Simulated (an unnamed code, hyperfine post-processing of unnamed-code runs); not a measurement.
## Fermi-contact shifts in Li6VCl8

Wanted: contact shifts and dipolar anisotropies of 7Li and 35Cl in paramagnetic Li6VCl8 at 330 K.

Main program and level: unnamed code; DFT, PBEsol+U, plane-wave PAW, default files (PAW set soft_2), collinear spin, scalar-relativistic.

### 1. The starting structure

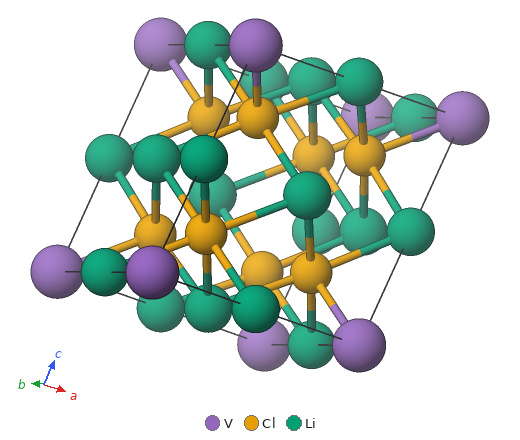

The cell as given, from a free direction (vanadium purple, chlorine orange, lithium teal). Bonds to atoms that aren't drawn are left out. Some periodic images of atoms are drawn too.

The cell is an entry of the Crystallography Open Database; it need not be the form that is stable at ambient conditions. The atoms were relaxed beforehand at this level of theory at fixed cell, with all moments parallel.

### 2. Saturated spin state

With all V moments parallel, the spin density at each nucleus is that of the fully magnetised paramagnet. A Hubbard U holds the open shell closer to the ion than the plain functional does, which changes how much spin reaches the ligands.

input.yaml

```yaml
crystal:
  lattice:
    - [0.0, 5.147, 5.147]
    - [5.147, 0.0, 5.147]
    - [5.147, 5.147, 0.0]
  atoms:
    - { symbol: V, position: [0.0, 0.0, 0.0], spin: 3.0 }
    - { symbol: Cl, position: [0.7583426448, 0.7583426448, 0.2416573552] }
    - { symbol: Cl, position: [0.2416573552, 0.2416573552, 0.7583426448] }
    - { symbol: Cl, position: [0.7583426448, 0.2416573552, 0.7583426448] }
    - { symbol: Cl, position: [0.2416573552, 0.7583426448, 0.7583426448] }
    - { symbol: Cl, position: [0.2416573552, 0.7583426448, 0.2416573552] }
    - { symbol: Cl, position: [0.7583426448, 0.2416573552, 0.2416573552] }
    - { symbol: Cl, position: [0.75, 0.75, 0.75] }
    - { symbol: Cl, position: [0.25, 0.25, 0.25] }
    - { symbol: Li, position: [0.0, 0.0, 0.5] }
    - { symbol: Li, position: [0.5, 0.5, 0.0] }
    - { symbol: Li, position: [0.0, 0.5, 0.0] }
    - { symbol: Li, position: [0.0, 0.5, 0.5] }
    - { symbol: Li, position: [0.5, 0.0, 0.5] }
    - { symbol: Li, position: [0.5, 0.0, 0.0] }
magnetization:
  spin_polarized: true
kpoints:
  mp_grid: { grid: [4, 4, 4] }
scf:
  lower_state_search: "off"
  occupations: { method: fermi_dirac, width: 0.02 }
hamiltonian:
  xc: pbesol
  hubbard: [{ species: V, l: d, u_eff: 3.25 }]
output:
  efg:
    contact_densities: true
    quadrupole_moments_barn: { V: -0.052, Cl: -0.08112, Li: -0.0401 }
  forces: false
  write_density: true
  write_potential: true
  elf: true
  volumetric_format: npy
```

Command:

```sh
$ dft run input.yaml --threads 4 --pin off --max-ram 8192MiB --backend cpu --events-out ev --progress --plain --runs-dir out
```

Numbers of over 12 decimals in the logs are rounded to 6 here.

Log:

```text
[a pick of lines, long numbers rounded; other set-up, energy and force rows are left out]
Functional definition: PBEsol
Crystal: 15 atoms, lattice volume = 272.705 Å³
Basis set: ecut = 420 eV, 5209 PW (Γ)
Symmetry: 48 space group operations
Magnetic group: BNS 225.116 (UNI 1618), of the structure as read, at distance tolerance 6.5e-5 Å
k-points: 8 of 64
Functional: x = pbesol(κ = 0.804, μ = 0.123457), c = pbesol(β = 0.046)
SCF iter   1: F=—  HF=-12626.827815 eV  |F-HF|=—  |Δ(HF+E_count)|=         —  Δρ=9.59e-2 (↑9.59e-2 ↓8.05e-2)  dr2=1.46e2  dr2_m=2.61e-1  M=3.061 μB ∫|m|=3.881 μB  β_m=0.30  ethr=3.10e-3  ⟨swp⟩=6.4  Hψ=3812  notcnv=0  defer=60
preconditioner: auto → Kerker (q_TF=auto, 2.255 Å⁻¹)  [metal: Δε(μ)=0.016 eV  Ē_g=11.035 eV  σ=0.020 eV  W_gap=0.19  n_scr=58 (ndim 8)  ℏωp=18.4 eV  f_vac=0.005  D(μ)=4.15/eV (n_scr^D=14)]
SCF iter   2: F=—  HF=-12613.721670 eV  |F-HF|=—  |Δ(HF+E_count)|=    1.31e1  Δρ=2.23e-2 (↑2.23e-2 ↓1.26e-2)  dr2=4.07e0  dr2_m=2.04e-1  M=3.000 μB ∫|m|=3.535 μB  β_m=0.30  ethr=3.10e-3  ⟨swp⟩=4.0  Hψ=2265  notcnv=0  defer=101
preconditioner: auto → Resta (q_TF=auto, 2.255 Å⁻¹)  ε∞=3.4  [insulator: Δε(μ)=1.300 eV  Ē_g=11.857 eV  σ=0.020 eV  W_gap=1.00  n_scr=58 (ndim 8)  ℏωp=18.4 eV  f_vac=0.002  D(μ)=0.00/eV (n_scr^D=0)  ε∞_Penn≈3.4]
SCF iter   3: F=—  HF=-12613.476123 eV  |F-HF|=—  |Δ(HF+E_count)|=   2.46e-1  Δρ=1.62e-2 (↑1.62e-2 ↓8.54e-3)  dr2=1.53e0  dr2_m=1.10e-1  M=3.000 μB ∫|m|=3.445 μB  β_m=0.60  ethr=3.10e-3  ⟨swp⟩=2.2  Hψ=1318  notcnv=0  defer=151
SCF iter   4: F=—  HF=-12613.942203 eV  |F-HF|=—  |Δ(HF+E_count)|=   4.66e-1  Δρ=3.36e-3 (↑3.36e-3 ↓1.85e-3)  dr2=6.70e-2  dr2_m=4.43e-3  M=3.000 μB ∫|m|=3.318 μB  β_m=0.66  ethr=1.76e-3  ⟨swp⟩=2.9  Hψ=1630  notcnv=0  defer=170
SCF iter   5: F=—  HF=-12613.971532 eV  |F-HF|=—  |Δ(HF+E_count)|=   2.93e-2  Δρ=2.77e-3 (↑2.77e-3 ↓9.22e-4)  dr2=4.16e-2  dr2_m=2.96e-3  M=3.000 μB ∫|m|=3.268 μB  β_m=0.63  ethr=7.71e-5  ⟨swp⟩=3.5  Hψ=1827  notcnv=0  defer=170
SCF iter   6: F=—  HF=-12613.970087 eV  |F-HF|=—  |Δ(HF+E_count)|=   1.45e-3  Δρ=4.59e-4 (↑4.59e-4 ↓3.22e-4)  dr2=2.74e-3  dr2_m=9.64e-5  M=3.000 μB ∫|m|=3.260 μB  β_m=0.81  ethr=4.79e-5  ⟨swp⟩=3.3  Hψ=1599  notcnv=0  defer=167
SCF iter   7: F=—  HF=-12613.972014 eV  |F-HF|=—  |Δ(HF+E_count)|=   1.93e-3  Δρ=3.00e-4 (↑3.00e-4 ↓1.39e-4)  dr2=7.60e-4  dr2_m=2.66e-5  M=3.000 μB ∫|m|=3.253 μB  β_m=0.91  ethr=3.14e-6  ⟨swp⟩=2.5  Hψ=1602  notcnv=0  defer=167
SCF iter   8: F=—  HF=-12613.972137 eV  |F-HF|=—  |Δ(HF+E_count)|=   1.24e-4  Δρ=5.36e-5 (↑5.36e-5 ↓3.67e-5)  dr2=4.98e-5  dr2_m=6.55e-7  M=3.000 μB ∫|m|=3.252 μB  β_m=0.92  ethr=8.73e-7  ⟨swp⟩=2.1  Hψ=1258  notcnv=0  defer=167
SCF iter   9: F=—  HF=-12613.972018 eV  |F-HF|=—  |Δ(HF+E_count)|=   1.19e-4  Δρ=2.21e-5 (↑2.21e-5 ↓1.49e-5)  dr2=3.88e-6  dr2_m=1.47e-7  M=3.000 μB ∫|m|=3.251 μB  β_m=0.96  ethr=5.72e-8  ⟨swp⟩=2.0  Hψ=1474  notcnv=0  defer=167
SCF iter  10: F=—  HF=-12613.972022 eV  |F-HF|=—  |Δ(HF+E_count)|=   3.62e-6  Δρ=4.84e-6 (↑4.84e-6 ↓2.87e-6)  dr2=1.82e-7  dr2_m=7.74e-9  M=3.000 μB ∫|m|=3.252 μB  β_m=0.98  ethr=4.46e-9  ⟨swp⟩=2.0  Hψ=1420  notcnv=0  defer=167
SCF iter  11: F=-12613.972022 eV  HF=-12613.972022 eV  |F-HF|=2.18e-9  |Δ(HF+E_count)|=   2.82e-7  Δρ=1.30e-6 (↑1.30e-6 ↓9.63e-7)  dr2=1.97e-8  dr2_m=1.37e-10  M=3.000 μB ∫|m|=3.252 μB  ethr=1.15e-10  ⟨swp⟩=23.7  Hψ=5366  notcnv=0
SCF 1 converged in 11 iterations: F = -12613.972022 eV  dr2 = 1.97e-8
SCF converged after 11 iterations
Magnetization: 3.0000 μB (45.0000 up, 42.0000 down)
Absolute magnetization: 3.2472 μB (∫|ρ↑−ρ↓|, with the PAW one-centre terms)
Per-site moments (μB) at R_I (Å): [(2.476074, 1.026144), (-0.00285931, 1.026144), (-0.00285931, 1.026144), (-0.00285931, 1.026144), (-0.00285931, 1.026144), (-0.00285931, 1.026144), (-0.00285931, 1.026144), (0.000400818, 1.061569), (0.000400818, 1.061569), (0.00113055, 1.061569), (0.00113055, 1.061569), (0.00113055, 1.061569), (0.00113055, 1.061569), (0.00113055, 1.061569), (0.00113055, 1.061569)]
Free energy (F): -12613.972022 eV
Fermi energy:    5.290530 eV
--- PAW observables at the nuclei: V_zz in 10²¹ V/m², potentials from the cell's mean, atoms counted from 1 ---
  atom   1  V  V_zz =    +0.000000   η = 0.0000   by run symmetry: forbidden   C_q = -0.0000 MHz
            electrostatic potential = -2685.695067 V   contact ρ = 65826.382297 e/Å³   contact ρ_s (e/Å³): all electrons -2.205510, valence +2.155889
  atom   2  Cl V_zz =    +1.994220   η = 0.0000   by run symmetry: allowed   C_q = -3.9116 MHz
            electrostatic potential = -1773.104915 V   contact ρ = 24016.245686 e/Å³   contact ρ_s (e/Å³): all electrons -0.071838, valence -0.073040
  atom   3  Cl V_zz =    +1.994220   η = 0.0000   by run symmetry: allowed   C_q = -3.9116 MHz
            electrostatic potential = -1773.104915 V   contact ρ = 24016.245686 e/Å³   contact ρ_s (e/Å³): all electrons -0.071838, valence -0.073040
  atom   4  Cl V_zz =    +1.994220   η = 0.0000   by run symmetry: allowed   C_q = -3.9116 MHz
            electrostatic potential = -1773.104915 V   contact ρ = 24016.245686 e/Å³   contact ρ_s (e/Å³): all electrons -0.071838, valence -0.073040
  atom   5  Cl V_zz =    +1.994220   η = 0.0000   by run symmetry: allowed   C_q = -3.9116 MHz
            electrostatic potential = -1773.104915 V   contact ρ = 24016.245686 e/Å³   contact ρ_s (e/Å³): all electrons -0.071838, valence -0.073040
  atom   6  Cl V_zz =    +1.994220   η = 0.0000   by run symmetry: allowed   C_q = -3.9116 MHz
            electrostatic potential = -1773.104915 V   contact ρ = 24016.245686 e/Å³   contact ρ_s (e/Å³): all electrons -0.071838, valence -0.073040
  atom   7  Cl V_zz =    +1.994220   η = 0.0000   by run symmetry: allowed   C_q = -3.9116 MHz
            electrostatic potential = -1773.104915 V   contact ρ = 24016.245686 e/Å³   contact ρ_s (e/Å³): all electrons -0.071838, valence -0.073040
  atom   8  Cl V_zz =    -0.000000   η = 0.0000   by run symmetry: forbidden   C_q = +0.0000 MHz
            electrostatic potential = -1773.170413 V   contact ρ = 24015.909068 e/Å³   contact ρ_s (e/Å³): all electrons +0.016281, valence +0.016259
  atom   9  Cl V_zz =    -0.000000   η = 0.0000   by run symmetry: forbidden   C_q = +0.0000 MHz
            electrostatic potential = -1773.170413 V   contact ρ = 24015.909068 e/Å³   contact ρ_s (e/Å³): all electrons +0.016281, valence +0.016259
  atom  10  Li V_zz =    -0.002372   η = 0.0615   by run symmetry: allowed   C_q = +0.0023 MHz
            electrostatic potential = -165.086918 V   contact ρ = 92.806282 e/Å³   contact ρ_s (e/Å³): all electrons +0.008169, valence +0.007986
  atom  11  Li V_zz =    -0.002372   η = 0.0615   by run symmetry: allowed   C_q = +0.0023 MHz
            electrostatic potential = -165.086918 V   contact ρ = 92.806282 e/Å³   contact ρ_s (e/Å³): all electrons +0.008169, valence +0.007986
  atom  12  Li V_zz =    -0.002372   η = 0.0615   by run symmetry: allowed   C_q = +0.0023 MHz
            electrostatic potential = -165.086918 V   contact ρ = 92.806282 e/Å³   contact ρ_s (e/Å³): all electrons +0.008169, valence +0.007986
  atom  13  Li V_zz =    -0.002372   η = 0.0615   by run symmetry: allowed   C_q = +0.0023 MHz
            electrostatic potential = -165.086918 V   contact ρ = 92.806282 e/Å³   contact ρ_s (e/Å³): all electrons +0.008169, valence +0.007986
  atom  14  Li V_zz =    -0.002372   η = 0.0615   by run symmetry: allowed   C_q = +0.0023 MHz
            electrostatic potential = -165.086918 V   contact ρ = 92.806282 e/Å³   contact ρ_s (e/Å³): all electrons +0.008169, valence +0.007986
  atom  15  Li V_zz =    -0.002372   η = 0.0615   by run symmetry: allowed   C_q = +0.0023 MHz
            electrostatic potential = -165.086918 V   contact ρ = 92.806282 e/Å³   contact ρ_s (e/Å³): all electrons +0.008169, valence +0.007986
--- Band table (eV; the first three rows and the last of 16) ---
  k-point 0 ↑: bands = ["-59.6846", "-40.9168", "-40.9151", "-40.9151", "-40.9151", "-40.9140", "-40.9140", "-33.6885", "-33.6885", "-33.6885", "-11.5259", "-10.9008", "-10.9008", "-10.9008", "-10.8454", "-10.7010", "-10.7010", "-10.6399", "-1.1996", "-1.1304", "-1.1304", "-1.1304", "-0.9360", "-0.9360", "-0.9360", "0.7871", "0.7871", "0.7871", "0.8970", "0.8970", "0.8970", "0.9465", "0.9465", "1.4164", "1.4164", "1.4164", "1.6568", "1.6568", "1.6568", "1.9160", "1.9160", "1.9160", "3.3045", "3.3045", "3.3045", "7.5592", "7.5592", "7.9984", "8.4572", "8.7294", "8.7294", "8.7294", "9.4947", "9.6290", "9.6290", "10.5420", "10.5420", "10.5420", "11.2531", "11.2531"]
  k-point 1 ↑: bands = ["-59.6846", "-40.9166", "-40.9153", "-40.9149", "-40.9149", "-40.9141", "-40.9141", "-33.6885", "-33.6885", "-33.6885", "-11.4527", "-10.9887", "-10.8752", "-10.8752", "-10.8248", "-10.7296", "-10.7296", "-10.6684", "-1.0578", "-1.0147", "-1.0147", "-0.8523", "-0.7699", "-0.7699", "-0.7287", "0.5734", "0.5734", "0.6874", "0.8219", "0.8219", "0.8897", "0.9464", "0.9464", "1.0438", "1.3087", "1.3087", "1.4351", "1.5192", "1.5645", "1.5645", "1.8761", "1.8761", "3.3028", "3.3453", "3.3453", "7.4782", "7.4782", "8.5104", "8.7863", "9.2352", "9.3188", "9.3188", "9.8618", "9.8618", "9.8722", "10.8905", "10.8961", "10.8961", "11.1924", "11.1924"]
  k-point 2 ↑: bands = ["-59.6847", "-40.9159", "-40.9159", "-40.9145", "-40.9145", "-40.9145", "-40.9145", "-33.6885", "-33.6885", "-33.6885", "-11.3253", "-11.1362", "-10.8292", "-10.8292", "-10.7786", "-10.7786", "-10.7712", "-10.7243", "-0.8909", "-0.8548", "-0.8548", "-0.5686", "-0.5686", "-0.5009", "-0.2853", "0.4178", "0.4346", "0.4346", "0.5277", "0.5277", "0.5682", "0.8247", "0.9700", "0.9700", "1.0823", "1.1666", "1.1666", "1.2922", "1.5873", "1.5873", "1.8131", "1.8131", "3.3033", "3.3817", "3.3817", "7.4193", "7.4193", "9.0309", "9.0499", "9.9924", "9.9924", "10.0582", "10.0582", "10.1542", "10.4085", "11.2981", "11.4537", "11.4537", "11.4873", "11.4873"]
  k-point 7 ↓: bands = ["-57.1137", "-40.9145", "-40.9145", "-40.9139", "-40.9139", "-40.9132", "-40.9132", "-31.1412", "-31.1412", "-31.1412", "-11.2083", "-11.0126", "-11.0126", "-10.9706", "-10.7689", "-10.7502", "-10.7058", "-10.7058", "-0.4092", "-0.3326", "-0.3326", "-0.2492", "-0.2106", "0.0306", "0.0306", "0.0380", "0.0976", "0.1240", "0.1619", "0.1619", "0.9472", "0.9584", "1.0266", "1.1056", "1.1056", "1.1792", "1.2417", "1.2417", "1.3640", "1.6086", "1.6086", "1.6217", "8.5550", "8.6466", "8.6466", "8.8255", "8.8812", "10.1936", "10.2196", "10.2196", "10.3816", "10.7958", "10.7958", "10.8091", "10.8251", "11.2173", "11.3990", "11.5601", "11.5601", "11.6097"]
Occupation matrices written to <dir>
```

Run time: 8.2 s. Hardware: 4 threads of Arm Neoverse V1, shared host; peak memory 0.91 GiB.

The cell holds 3.00 μB on 1 V, so S = 1.50. The contact field is B = (2μ₀/3) μB ρ_s, 7.769 T for 1 e/Å³, and A_iso = γB/(2πS) sums over all ions. The valence part leaves out the polarisation of the shells that the files keep in the core (H has none; for Li and Na most or all inner electrons count as valence):

| site | atom | atoms in cell | links to V | field (T) | valence part (T) | A_iso (MHz) |
| --- | --- | --- | --- | --- | --- | --- |
| Li | 10 | 6 | 2 V through links of 92° (4) | 0.0635 | 0.0620 | 0.700 |
| Cl(1) | 2 | 6 | bonded to 1 V at 2.49 Å | -0.558 | -0.567 | -1.55 |
| Cl(2) | 8 | 2 | no V within 3.2 Å | 0.126 | 0.126 | 0.352 |

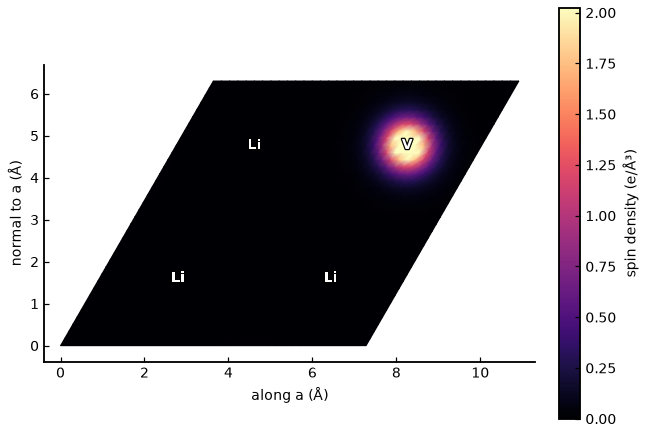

Spin density in the ac plane at fractional y = 0.000, with atoms of V and Li within 0.2 Å of it. The map starts off the cell's origin, so that atoms lie inside it.

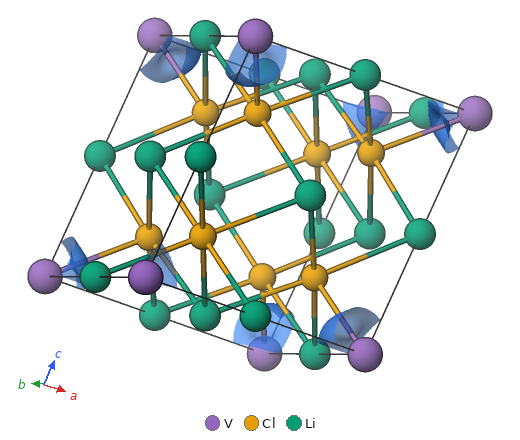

Surface of spin density = 0.14 e/Å³, which holds about 70 % of the integral of its size. Bonds to atoms that aren't drawn are left out.

No flip was run. Θ = 0 is used.

### 3. The ladder of functionals

Spin transfer to the ligands hangs on how far the functional delocalises the open shell, so other levels show how much the fields depend on it.

Contact fields (T) with all moments parallel; times on 4 threads of Arm Neoverse V1, shared host.

| level | moment (μB) | time | Li | Cl(1) | Cl(2) |
| --- | --- | --- | --- | --- | --- |
| PBEsol +U V 3.25 eV | 3.00 | 8.2 s | 0.0635 | -0.558 | 0.126 |
| LDA +U V 3.25 eV | 3.00 | 9.6 s | 0.0671 | -0.772 | 0.118 |
| PBEsol +U V 4 eV | 3.00 | 8.7 s | 0.0599 | -0.562 | 0.120 |

### 4. From fields to shifts

The shift is δ = B · g μB (S + 1) / (3 k_B (T − Θ)) with g = 2; at 330 K and Θ = 0 K one tesla gives 3392 ppm. The anisotropy is a sum over point dipoles on the V ions, scaled alike; on atoms bound to V, spin in their own p shell adds an anisotropy that this leaves out.

| site | nucleus | δ_iso (ppm) | reduced anisotropy (ppm) | asymmetry |
| --- | --- | --- | --- | --- |
| Li | 7Li | 215 | 650 | 0.08 |
| Cl(1) | 35Cl | -1890 | 1160 | 0.00 |
| Cl(2) | 35Cl | 429 | 0.0 | 0.00 |

The reduced anisotropy is δ_zz − δ_iso, with zz the principal value farthest from δ_iso. The Weiss constant adds its own doubt: exchange couplings from semilocal functionals with a U can miss even their sign, and a Θ lower by 100 K would lower every shift by 23 %.

### 5. What came out

- spin of V: 1.50
- 7Li contact shift at 330 K, Θ = 0 K: 215 ppm
- 35Cl contact shift at 330 K, Θ = 0 K: -1890, 429 ppm

What this shows: At 330 K the V moments shift 7Li on Li by 215 ppm, 35Cl on Cl(1) by -1890 ppm and 35Cl on Cl(2) by 429 ppm, scaled with a pure Curie law. No Weiss constant was computed, so the shifts are given for a pure Curie law; each 30 K of Θ would move them by about 9 %. Over the levels shown that keep the moment, the field at Li runs from 0.0599 T (PBEsol +U V 4 eV) to 0.0671 T (LDA +U V 3.25 eV). 2 further runs of this session (trial settings, or flips that did not finish) are not shown. All this holds only well above the ordering temperature and the strongest exchange, neither of which is computed. The orbital (chemical) shift and the pseudocontact shift from g anisotropy are not included. For anions bound to the magnetic ion the point-dipole anisotropy lacks the spin in their own p orbitals, and their lines are broad and relax fast. The dipole sum is for a spherical crystallite; bulk susceptibility, which broadens real lines, and quadrupolar couplings are left out.

[Logs are printed without paths, hosts, clocks, repeated set-up lines and the standing remarks that a program may print on its own settings, such as how far it seeks lower states.]

[Hosts, paths, dates, database ids (printed as entryN), source tags and the programs' standing remarks are cut or masked in the printed files.]
